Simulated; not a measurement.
# C on the Ga site in GaP: how the atoms around it move

C on the Ga site in GaP, a crystal with space group F4̄3m: charge state +1, in a supercell of 54 atoms. The atoms were relaxed with r²SCAN.

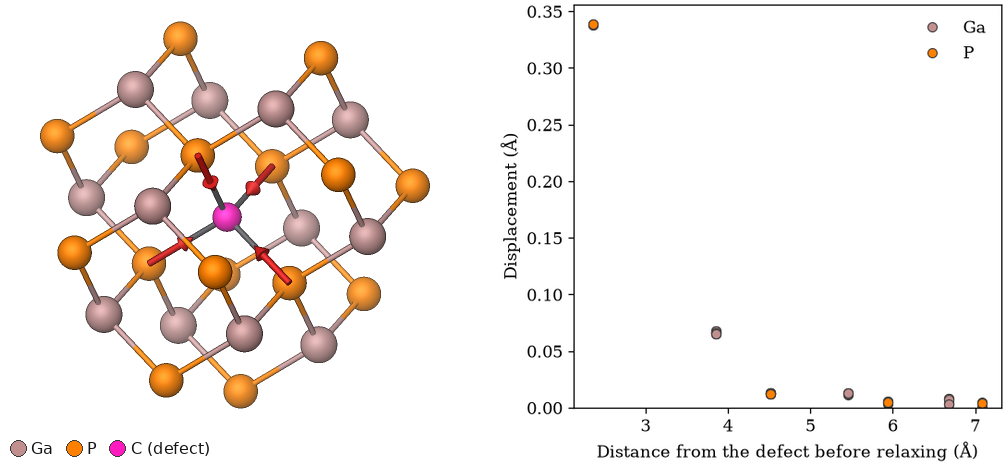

Left: the surroundings of the defect before relaxing, with arrows 4 times as long as the displacements. Right: how far each other atom moves.

The nearest neighbours of the C atom are four P. Their distance from it shrinks from 2.36 to 2.02 Å on average. The largest displacement of another atom is 0.34 Å; beyond 5.8 Å, half the shortest distance between a defect and its periodic image, no atom moves by more than 0.01 Å.

Cost of the run (relaxation of atoms, r2SCAN, Ga26P27C, 54 atoms, charge +1, k-mesh 2×2×2, cutoff 500 eV): 9 min of wall time on 4 threads of Arm Neoverse V2, shared host.
